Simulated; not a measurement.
# C_N in GaN (F-43m), charge −1

Aim: the structure, spin and electronic states of C_N in GaN (F-43m) with charge −1. The model is a cell of 54 host atoms with 1 N taken out and 1 C put in.

Main program and level: unnamed code; plane-wave PAW DFT, r2SCAN; relaxation and single points of a defect supercell at fixed charge in a uniform background.

## Step 1: The structure

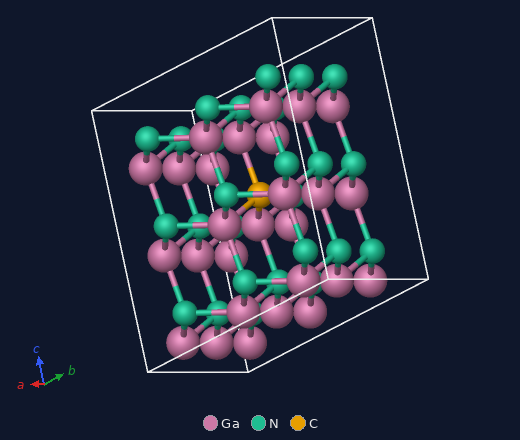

Start, viewed slightly off an axis; gallium pink, nitrogen teal, carbon orange.

The cell holds 54 atoms: 27 Ga, 26 N and 1 C. Its edges and angles: a = 9.542 Å, b = 9.542 Å, c = 9.542 Å, α = 60.0°, β = 60.0°, γ = 60.0°. It derives from GaN (space group F-43m). Nearest the centre at fractional (0.417, 0.417, 0.417): C28 at 0.00 Å, Ga29 at 1.95 Å, Ga45 at 1.95 Å, Ga33 at 1.95 Å, Ga27 at 1.95 Å, N46 at 3.18 Å, N34 at 3.18 Å, N16 at 3.18 Å. The cell carries charge −1.

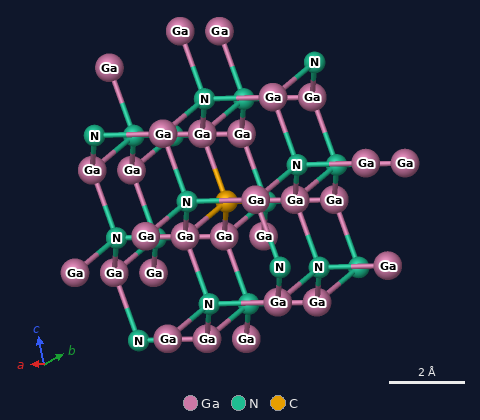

The atoms within 5 Å of the centre.

As a file:

```xyz
54
Lattice="0.0000 6.7473 6.7473 6.7473 0.0000 6.7473 6.7473 6.7473 0.0000" Properties=species:S:1:pos:R:3 pbc="T T T"
Ga    0.0000    0.0000    0.0000
N     1.1245    1.1245    1.1245
Ga    2.2491    2.2491    0.0000
N     3.3736    3.3736    1.1245
Ga    4.4982    4.4982    0.0000
N     5.6227    5.6227    1.1245
Ga    2.2491    0.0000    2.2491
N     3.3736    1.1245    3.3736
Ga    4.4982    2.2491    2.2491
N     5.6227    3.3736    3.3736
Ga    6.7473    4.4982    2.2491
N     7.8718    5.6227    3.3736
Ga    4.4982    0.0000    4.4982
N     5.6227    1.1245    5.6227
Ga    6.7473    2.2491    4.4982
N     7.8718    3.3736    5.6227
Ga    8.9964    4.4982    4.4982
N    10.1209    5.6227    5.6227
Ga    0.0000    2.2491    2.2491
N     1.1245    3.3736    3.3736
Ga    2.2491    4.4982    2.2491
N     3.3736    5.6227    3.3736
Ga    4.4982    6.7473    2.2491
N     5.6227    7.8718    3.3736
Ga    2.2491    2.2491    4.4982
N     3.3736    3.3736    5.6227
Ga    4.4982    4.4982    4.4982
C     5.6227    5.6227    5.6227
Ga    6.7473    6.7473    4.4982
N     7.8718    7.8718    5.6227
Ga    4.4982    2.2491    6.7473
N     5.6227    3.3736    7.8718
Ga    6.7473    4.4982    6.7473
N     7.8718    5.6227    7.8718
Ga    8.9964    6.7473    6.7473
N    10.1209    7.8718    7.8718
Ga    0.0000    4.4982    4.4982
N     1.1245    5.6227    5.6227
Ga    2.2491    6.7473    4.4982
N     3.3736    7.8718    5.6227
Ga    4.4982    8.9964    4.4982
N     5.6227   10.1209    5.6227
Ga    2.2491    4.4982    6.7473
N     3.3736    5.6227    7.8718
Ga    4.4982    6.7473    6.7473
N     5.6227    7.8718    7.8718
Ga    6.7473    8.9964    6.7473
N     7.8718   10.1209    7.8718
Ga    4.4982    4.4982    8.9964
N     5.6227    5.6227   10.1209
Ga    6.7473    6.7473    8.9964
N     7.8718    7.8718   10.1209
Ga    8.9964    8.9964    8.9964
N    10.1209   10.1209   10.1209
```

Screening for the image-charge correction: ε∞ = 6.00, ε0 = 10.56, computed on the host (DFPT, PBEsol, on the r2SCAN cell), and a cell off the functional's own equilibrium shifts the ionic part.

The cell's shortest repeat is 9.5 Å.

## Step 2: Relaxing the atoms, r2SCAN

Each atom starts 0.05 Å or so off its site in a random direction: a symmetric start keeps its symmetry, and would miss off-centre moves and Jahn–Teller distortions. Forces are taken on a 2×2×2 shifted mesh. The cell holds 1 electron more than the neutral one, with a uniform background that keeps it neutral on the whole.

Contents of qm1.relax/input.yaml:

```yaml
crystal:
  lattice:
    - [0.0, 6.74729083, 6.74729083]
    - [6.74729083, 0.0, 6.74729083]
    - [6.74729083, 6.74729083, 0.0]
  atoms:
    - { symbol: Ga, position: [0.0, 0.0, 0.0] }
    - { symbol: "N", position: [0.08333333, 0.08333333, 0.08333333] }
    - { symbol: Ga, position: [0.0, 0.0, 0.33333333] }
    - { symbol: "N", position: [0.08333333, 0.08333333, 0.41666667] }
    - { symbol: Ga, position: [0.0, 0.0, 0.66666667] }
    - { symbol: "N", position: [0.08333333, 0.08333333, 0.75] }
    - { symbol: Ga, position: [0.0, 0.33333333, 0.0] }
    - { symbol: "N", position: [0.08333333, 0.41666667, 0.08333333] }
    - { symbol: Ga, position: [0.0, 0.33333333, 0.33333333] }
    - { symbol: "N", position: [0.08333333, 0.41666667, 0.41666667] }
    - { symbol: Ga, position: [0.0, 0.33333333, 0.66666667] }
    - { symbol: "N", position: [0.08333333, 0.41666667, 0.75] }
    - { symbol: Ga, position: [0.0, 0.66666667, 0.0] }
    - { symbol: "N", position: [0.08333333, 0.75, 0.08333333] }
    - { symbol: Ga, position: [0.0, 0.66666667, 0.33333333] }
    - { symbol: "N", position: [0.08333333, 0.75, 0.41666667] }
    - { symbol: Ga, position: [0.0, 0.66666667, 0.66666667] }
    - { symbol: "N", position: [0.08333333, 0.75, 0.75] }
    - { symbol: Ga, position: [0.33333333, 0.0, 0.0] }
    - { symbol: "N", position: [0.41666667, 0.08333333, 0.08333333] }
    - { symbol: Ga, position: [0.33333333, 0.0, 0.33333333] }
    - { symbol: "N", position: [0.41666667, 0.08333333, 0.41666667] }
    - { symbol: Ga, position: [0.33333333, 0.0, 0.66666667] }
    - { symbol: "N", position: [0.41666667, 0.08333333, 0.75] }
    - { symbol: Ga, position: [0.33333333, 0.33333333, 0.0] }
    - { symbol: "N", position: [0.41666667, 0.41666667, 0.08333333] }
    - { symbol: Ga, position: [0.33333333, 0.33333333, 0.33333333] }
    - { symbol: C, position: [0.41666667, 0.41666667, 0.41666667] }
    - { symbol: Ga, position: [0.33333333, 0.33333333, 0.66666667] }
    - { symbol: "N", position: [0.41666667, 0.41666667, 0.75] }
    - { symbol: Ga, position: [0.33333333, 0.66666667, 0.0] }
    - { symbol: "N", position: [0.41666667, 0.75, 0.08333333] }
    - { symbol: Ga, position: [0.33333333, 0.66666667, 0.33333333] }
    - { symbol: "N", position: [0.41666667, 0.75, 0.41666667] }
    - { symbol: Ga, position: [0.33333333, 0.66666667, 0.66666667] }
    - { symbol: "N", position: [0.41666667, 0.75, 0.75] }
    - { symbol: Ga, position: [0.66666667, 0.0, 0.0] }
    - { symbol: "N", position: [0.75, 0.08333333, 0.08333333] }
    - { symbol: Ga, position: [0.66666667, 0.0, 0.33333333] }
    - { symbol: "N", position: [0.75, 0.08333333, 0.41666667] }
    - { symbol: Ga, position: [0.66666667, 0.0, 0.66666667] }
    - { symbol: "N", position: [0.75, 0.08333333, 0.75] }
    - { symbol: Ga, position: [0.66666667, 0.33333333, 0.0] }
    - { symbol: "N", position: [0.75, 0.41666667, 0.08333333] }
    - { symbol: Ga, position: [0.66666667, 0.33333333, 0.33333333] }
    - { symbol: "N", position: [0.75, 0.41666667, 0.41666667] }
    - { symbol: Ga, position: [0.66666667, 0.33333333, 0.66666667] }
    - { symbol: "N", position: [0.75, 0.41666667, 0.75] }
    - { symbol: Ga, position: [0.66666667, 0.66666667, 0.0] }
    - { symbol: "N", position: [0.75, 0.75, 0.08333333] }
    - { symbol: Ga, position: [0.66666667, 0.66666667, 0.33333333] }
    - { symbol: "N", position: [0.75, 0.75, 0.41666667] }
    - { symbol: Ga, position: [0.66666667, 0.66666667, 0.66666667] }
    - { symbol: "N", position: [0.75, 0.75, 0.75] }
  host:
    repeats: [3, 3, 3]
    atoms:
      - { symbol: Ga, position: [0.0, 0.0, 0.0] }
      - { symbol: "N", position: [0.25, 0.25, 0.25] }
total_charge: -1
basis:
  ecutwfc: 500
  xc_grid: 2
hamiltonian:
  xc: r2scan
  pseudopotentials: { kind: paw, paw: { folder: soft_1 } }
kpoints:
  mp_grid: { grid: [2, 2, 2], shift: [0.5, 0.5, 0.5] }
scf:
  occupations: { method: fixed }
  max_iter: 60
output:
  forces: true
  charged_corrections:
    epsilon: 6.0
    static_epsilon: 10.56
    defect_position: [0.416667, 0.416667, 0.416667]
relax:
  f_tol: 0.02
  max_steps: 80
  random_displacement: { amplitude: 0.05, seed: 6411 }
checkpoint:
  write: "../qm1.relax.run"
  compress: false
  write_wavefunctions: true
  write_every: 100000
```

Launch:

```bash
dft run input.yaml --threads 4 --pin off --max-ram 15073MiB --backend cpu --events-out ev --progress --plain --runs-dir out
```

Numbers of over 12 decimals in the logs are rounded to 6 here.

Log:

```text
[... repeated set-up lines and file paths are left out, and long positions are rounded to six places ...]
Engine: dft, aarch64-unknown-linux-gnu
Pseudopotentials: kind: paw
Pseudopotential: Ga, paw, valence charge 13, recommended cutoff 500 eV (meta_gga), soft_1/Ga.paw
Pseudopotential: N, paw, valence charge 5, recommended cutoff 500 eV (meta_gga), soft_1/N.paw
Pseudopotential: C, paw, valence charge 4, recommended cutoff 500 eV (meta_gga), soft_1/C.paw
Functional definition: r2SCAN
  parameter k0 = 0.174
  parameter k1 = 0.065
  parameter a1 = 4.9479
  exchange = r2scan_x(k0 = k0, k1 = k1, a1 = a1)
  correlation = r2scan_c
Crystal: 54 atoms, lattice volume = 614.353 Å³
Basis set: ecut = 500 eV, 15593 PW (Γ), exchange–correlation on 144×144×144 points (8 copies of the dense FFT grid, shifted against one another)
Bands: 297, of which v1, the nominal top of the filled ones, is band 243 counted from 1 (242 counted from 0)
Symmetry: 1 space group operations
k-points: 4 of 8 (time reversal used)
Non-local potential: Ga, projectors of the file, l = 0: 2, l = 1: 2, l = 2: 3, l = 3: 1
Non-local potential: N, projectors of the file, l = 0: 2, l = 1: 2, l = 2: 1
Non-local potential: C, projectors of the file, l = 0: 2, l = 1: 2, l = 2: 1
PAW form: soft (Blöchl's): semilocal exchange-correlation on the pseudo side does not see the compensation charge
PAW frozen core: Ga, regenerated for the run's functional (the file was generated under x = pbe(κ = 0.804, μ = 0.219515), c = pbe(β = 0.066725))
PAW frozen core: N, regenerated for the run's functional (the file was generated under x = pbe(κ = 0.804, μ = 0.219515), c = pbe(β = 0.066725))
PAW frozen core: C, regenerated for the run's functional (the file was generated under x = pbe(κ = 0.804, μ = 0.219515), c = pbe(β = 0.066725))
PAW one-centre angular grid: Ga, 590 points (default); XC on 160 Gauss nodes
PAW one-centre angular grid: N, 302 points (default); XC on 160 Gauss nodes
PAW one-centre angular grid: C, 302 points (default); XC on 219 of its mesh's 2255 points in the sphere
Initial density: superposition of atomic densities (chi_scale 0.1, normalization cell, long waves kept (reshape's long-wave potential 0.18 eV rms))
Initial wavefunctions: pseudopotential atomic-orbital guess
Functional: x = r2scan, c = r2scan; τ floored in thin density (d = 2e-4 eV/Å³)
SCF iter   1: F=—  HF=-112627.509169 eV  |F-HF|=—  |Δ(HF+E_count)|=         —  Δρ=1.11e-1  dr2=7.15e1  dr2_τ=8.08e0  ethr=3.10e-3  ⟨swp⟩=4.0  Hψ=3126  notcnv=0  defer=198
preconditioner: auto → Resta (q_TF=auto, 2.624 Å⁻¹)  ε∞=4.5  [insulator: Δε(μ)=3.312 eV  Ē_g=17.635 eV  n_scr=168 (ndim 8)  ℏωp=33.0 eV  f_vac=0.000  ε∞_Penn≈4.5]
SCF iter   2: F=—  HF=-112613.230855 eV  |F-HF|=—  |Δ(HF+E_count)|=    1.43e1  Δρ=5.00e-2  dr2=1.02e1  dr2_τ=9.97e-1  ethr=3.10e-3  ⟨swp⟩=3.0  Hψ=2294  notcnv=0  defer=205
SCF iter   3: F=—  HF=-112614.248270 eV  |F-HF|=—  |Δ(HF+E_count)|=    1.02e0  Δρ=1.74e-2  dr2=1.48e0  dr2_τ=1.01e-1  ethr=2.11e-3  ⟨swp⟩=2.0  Hψ=1333  notcnv=0  defer=202
SCF iter   4: F=—  HF=-112614.224419 eV  |F-HF|=—  |Δ(HF+E_count)|=   2.39e-2  Δρ=3.84e-3  dr2=8.43e-2  dr2_τ=1.38e-2  ethr=3.04e-4  ⟨swp⟩=2.5  Hψ=1917  notcnv=0  defer=203
SCF iter   5: F=—  HF=-112614.229838 eV  |F-HF|=—  |Δ(HF+E_count)|=   5.42e-3  Δρ=2.29e-3  dr2=1.63e-2  dr2_τ=5.73e-4  ethr=1.74e-5  ⟨swp⟩=2.0  Hψ=1963  notcnv=0  defer=208
SCF iter   6: F=—  HF=-112614.232847 eV  |F-HF|=—  |Δ(HF+E_count)|=   3.01e-3  Δρ=6.64e-4  dr2=3.32e-3  dr2_τ=2.31e-4  ethr=3.35e-6  ⟨swp⟩=2.0  Hψ=1975  notcnv=0  defer=208
SCF iter   7: F=—  HF=-112614.231959 eV  |F-HF|=—  |Δ(HF+E_count)|=   8.88e-4  Δρ=1.49e-4  dr2=1.41e-4  dr2_τ=5.50e-6  ethr=6.83e-7  ⟨swp⟩=2.0  Hψ=2056  notcnv=0  defer=208
SCF iter   8: F=—  HF=-112614.232040 eV  |F-HF|=—  |Δ(HF+E_count)|=   8.14e-5  Δρ=4.60e-5  dr2=1.01e-5  dr2_τ=8.86e-7  ethr=2.90e-8  ⟨swp⟩=2.0  Hψ=1967  notcnv=0  defer=208
SCF iter   9: F=-112614.232042 eV  HF=-112614.232047 eV  |F-HF|=4.44e-6  |Δ(HF+E_count)|=   6.64e-6  Δρ=2.73e-5  dr2=4.35e-6  dr2_τ=5.43e-7  ethr=2.06e-9  ⟨swp⟩=4.0  Hψ=3683  notcnv=0
SCF 1 converged in 9 iterations: F = -112614.232042 eV  dr2 = 4.35e-6
  greatest PAW one-centre occupation: 0.994 electrons in one spin orbital (limit 2), on the Ga atom at site 24 (counted from 0), in its partial waves of l = 2
relax step   1: F+E_penalty+E_count = -112614.23204216 eV  Δ(F+E_penalty+E_count) = +0.000e0 eV  max|allowed force component| = 1.627e0 eV/Å  Δτ_max = 0.0000 Å  (9 SCF iters, dr2 threshold 1.00e-5 eV, accepted)
[... the SCF cycles and remarks between the steps are left out from here to the last step ...]
relax step   2: F+E_penalty+E_count = -112615.13545145 eV  Δ(F+E_penalty+E_count) = -9.034e-1 eV  max|allowed force component| = 8.001e-1 eV/Å  Δτ_max = 0.0481 Å  (6 SCF iters, dr2 threshold 1.00e-4 eV, accepted)
relax step   3: F+E_penalty+E_count = -112615.46887051 eV  Δ(F+E_penalty+E_count) = -3.334e-1 eV  max|allowed force component| = 1.227e-2 eV/Å  Δτ_max = 0.0425 Å  (6 SCF iters, dr2 threshold 4.00e-5 eV, accepted)
iter 1 solved again at ethr=1.02e-9 eV; its pass at ethr=3.10e-3 eV (dr2=4.98e-6 eV) is discarded
SCF iter   1: F=—  HF=-112615.468875 eV  |F-HF|=—  |Δ(HF+E_count)|=         —  Δρ=3.10e-5  dr2=4.97e-6  dr2_τ=4.35e-7  ethr=1.02e-9  ⟨swp⟩=1.0  Hψ=3004  notcnv=0  defer=201
SCF iter   2: F=—  HF=-112615.468874 eV  |F-HF|=—  |Δ(HF+E_count)|=   6.54e-7  Δρ=1.47e-5  dr2=1.22e-6  dr2_τ=6.54e-8  ethr=1.02e-9  ⟨swp⟩=2.0  Hψ=1963  notcnv=0  defer=201
SCF iter   3: F=—  HF=-112615.468875 eV  |F-HF|=—  |Δ(HF+E_count)|=   5.72e-7  Δρ=9.69e-6  dr2=5.41e-7  dr2_τ=8.92e-9  ethr=2.52e-10  ⟨swp⟩=2.0  Hψ=1419  notcnv=0  defer=201
SCF iter   4: F=-112615.468875 eV  HF=-112615.468875 eV  |F-HF|=6.69e-10  |Δ(HF+E_count)|=   3.81e-7  Δρ=1.73e-6  dr2=1.65e-8  dr2_τ=2.53e-9  ethr=2.06e-11  ⟨swp⟩=2.0  Hψ=3494  notcnv=0
SCF 4 converged in 4 iterations: F = -112615.468875 eV  dr2 = 1.65e-8
relax step   4: F+E_penalty+E_count = -112615.46887509 eV  Δ(F+E_penalty+E_count) = -4.574e-6 eV  max|allowed force component| = 1.209e-2 eV/Å  Δτ_max = 0.0000 Å  (4 SCF iters, accepted)
NSCF: frozen V_eff on 4 k-points
the band table was solved once a step of the walk had ended and its energy, with any forces and stress, was formed, with the checks that follow a solve (4543 applications of the Hamiltonian). They found nothing against the state; [...]
iter 1 solved again at ethr=3.42e-12 eV; its pass at ethr=3.10e-3 eV (dr2=1.66e-8 eV) is discarded
SCF iter   1: F=—  HF=-112615.468875 eV  |F-HF|=—  |Δ(HF+E_count)|=         —  Δρ=1.73e-6  dr2=1.65e-8  dr2_τ=2.54e-9  ethr=3.42e-12  ⟨swp⟩=2.0  Hψ=4264  notcnv=0
SCF iter   2: F=-112615.468875 eV  HF=-112615.468875 eV  |F-HF|=2.79e-9  |Δ(HF+E_count)|=   3.57e-9  Δρ=7.85e-7  dr2=3.72e-9  dr2_τ=2.57e-10  ethr=3.40e-12  ⟨swp⟩=3.0  Hψ=3102  notcnv=0
SCF 5 converged in 2 iterations: F = -112615.468875 eV  dr2 = 3.72e-9
NSCF: frozen V_eff on 4 k-points
the band table was solved once a step of the walk had ended and its energy, with any forces and stress, was formed, with the checks that follow a solve (3595 applications of the Hamiltonian). They found nothing against the state; [...]
SCF converged after 2 iterations
Free energy (F): -112615.468875 eV
Harris-Foulkes:  -112615.468875 eV  (|F-HF|=2.79e-9)
Internal energy: -112615.468875 eV  (E = F + TS)
E sigma→0 (E₀):  -112615.468875 eV
Fermi energy:    9.815649 eV
--- Per-component energies (eV) ---
  E_band       = -395.991010
  E_kinetic    = 6470.563037
  E_local      = -38067.424127  (includes V_loc(G=0)·N_el)
  E_nonlocal   = -1446.063765
  E_hartree    = 24202.437293
  E_xc         = -3128.880918
  E_vxc        = -3780.002606  (∫ρ·V_xc dr)
  E_paw        = -57784.862651  (= ΣΔE_a)
  E_vpaw       = -12183.797315  (= ΣTr[D̂ρ^β])
  E_aug_tail   = 0.000474  (compensation charges beyond the density's cutoff)
  E_vtau       = 205.859034  (kinetic-family band-sum trace: ∫τ·v_τ [+ j·A + Jᵃ·Aᵃ] dr)
  E_ewald      = -42842.811995
  E_core_change = -18.426223  (= ΣΔE_core)
  E_smearing   = -0.000000  (= −TS)
  E_closure    = 0.000000  (closes the sum)
  E_deformation_potential = -18.107673  (in the stress; not in F)
  Σ components = -112615.468875   (vs F -112615.468875, Δ=0.00e0)
--- Forces (eV/Å), atoms counted from 1 ---
  atom   1  Ga     0.00003606    -0.00286811     0.00365133
  atom   2  N     -0.00430063    -0.00185915    -0.00201842
  [... 9 atoms left out ...]
  atom  12  N      0.00599347     0.00527583     0.00468780
  [... 3 atoms left out ...]
  atom  16  N      0.00300012     0.00765509    -0.00312253
  [... 10 atoms left out ...]
  atom  27  Ga     0.01042608     0.00431545     0.00354577
  atom  28  C      0.00295573     0.00519991     0.00171015
  atom  29  Ga     0.00122143    -0.00664677     0.01203663
  atom  30  N     -0.00657705    -0.00851042    -0.00577668
  [... 2 atoms left out ...]
  atom  33  Ga    -0.00527547     0.00322029    -0.00604169
  atom  34  N     -0.00470986    -0.00429042     0.00304849
  [... 10 atoms left out ...]
  atom  45  Ga     0.00608595    -0.00243781    -0.00772254
  atom  46  N      0.00094932    -0.00657249    -0.00141676
  [... 8 atoms left out ...]
  max |Σ_I F_I| component: 4.19e-3 eV/Å
--- Charged-cell corrections in eV (Makov–Payne, q = -1.000 e, ε = 10.560) ---
  F (periodic)     = -112615.468875  (uncorrected; the corrections below are reported, never added to it)
  E_corr1          = +0.231646  (monopole, q²α_M/2εL)
  F Makov-Payne    = -112615.237229  (F + E_corr1; no measured alignment; for a localised charge, not one spread in a band: unchecked)
  no potential alignment in this run, which stands beside a crystal: run the host's input off dft write-host-input, and read the two finished runs by dft place-levels (neither reads a slab, a wire or a sheet, whose cell leaves a vacuum)
--- Band table (eV) ---
  k-point 0: bands = ["-7.2641", "-6.7933", "-6.6067", "-6.6049", [... 289 left out ...] "18.7739", "18.9387", "19.1144", "20.1037"]
  k-point 1: bands = ["-7.0841", "-6.9175", "-6.7784", "-6.6751", [... 289 left out ...] "18.5770", "18.6301", "19.1624", "19.2859"]
  [... further k-points left out ...]
--- Relaxed structure (4 steps of the walk, 4 accepted, 0 SCFs on fresh bases) ---
  F+E_penalty+E_count = -112615.46887509 eV   max|allowed force component| = 1.209e-2 eV/Å
  atoms:
    - { symbol: Ga, position: [0.000413, 0.000653, 0.000569] }
    - { symbol: N, position: [0.083663, 0.083938, 0.083843] }
    [... 9 atoms left out ...]
    - { symbol: N, position: [0.081719, 0.416908, 0.752711] }
    [... 3 atoms left out ...]
    - { symbol: N, position: [0.081794, 0.752919, 0.416744] }
    [... 10 atoms left out ...]
    - { symbol: Ga, position: [0.334848, 0.335038, 0.334861] }
    - { symbol: C, position: [0.416968, 0.417231, 0.417082] }
    - { symbol: Ga, position: [0.334739, 0.334965, 0.663614] }
    - { symbol: N, position: [0.416749, 0.416882, 0.752796] }
    [... 2 atoms left out ...]
    - { symbol: Ga, position: [0.334801, 0.663733, 0.334903] }
    - { symbol: N, position: [0.416730, 0.752808, 0.416902] }
    [... 10 atoms left out ...]
    - { symbol: Ga, position: [0.663487, 0.335036, 0.334923] }
    - { symbol: N, position: [0.752690, 0.416893, 0.416880] }
    [... 8 atoms left out ...]
```

Run time: 4.1 min. Hardware: 4 threads of Arm Neoverse V1, shared host; peak memory 5.2 GiB.

Relaxation path:

```csv
step,energy less that of the first step (eV),largest force component (eV/Å)
1,0.0000,1.6274
2,-0.9034,0.8001
3,-1.2368,0.0123
4,-1.2368,0.0121
```

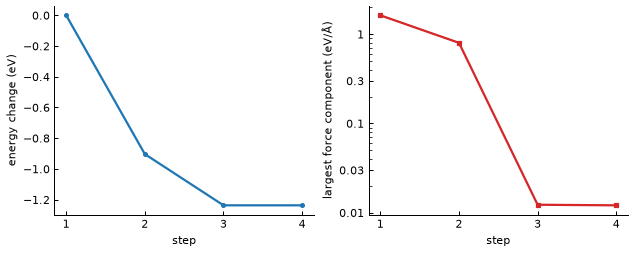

Energy and largest force along the relaxation.

The atoms that moved most (Å, from the sites as typed, ahead of the random displacement, the mean shift of all atoms taken out):

```csv
atom,dx,dy,dz,length
Ga27,0.016,0.016,0.016,0.027
Ga29,-0.016,-0.016,0.015,0.027
Ga45,0.016,-0.016,-0.015,0.027
Ga33,-0.015,0.016,-0.015,0.027
N46,-0.003,0.015,0.014,0.021
N16,0.014,-0.015,0.004,0.021
N30,0.014,0.015,-0.003,0.021
N32,0.004,-0.014,0.014,0.021
```

The largest force component ends at 0.0121 eV/Å, within the tolerance of 0.02 eV/Å. The energy fell by 1.24 eV, counted from the randomly displaced start.

Neighbours of C28 at the end:

```csv
atom,distance (Å)
Ga33,1.921
Ga45,1.921
Ga29,1.921
Ga27,1.921
N34,3.200
N44,3.200
N22,3.201
N10,3.201
N24,3.201
N32,3.201
N30,3.201
N16,3.201
N40,3.201
N12,3.201
N26,3.201
N46,3.201
```

[end of part 1 of 2]

[Logs are printed without paths, hosts, clocks, repeated set-up lines and the standing remarks that a program may print on its own settings, such as how far it seeks lower states.]

[Hosts, paths, dates, database ids (printed as entryN), source tags and the programs' standing remarks are cut or masked in the printed files.]

[A defect's name tells the site on which it was built; relaxed atoms can leave that site.]

[For some hosts the program warned that the k-mesh of the response run may be too coarse for force constants and the static dielectric constant; such warnings are not shown here.]
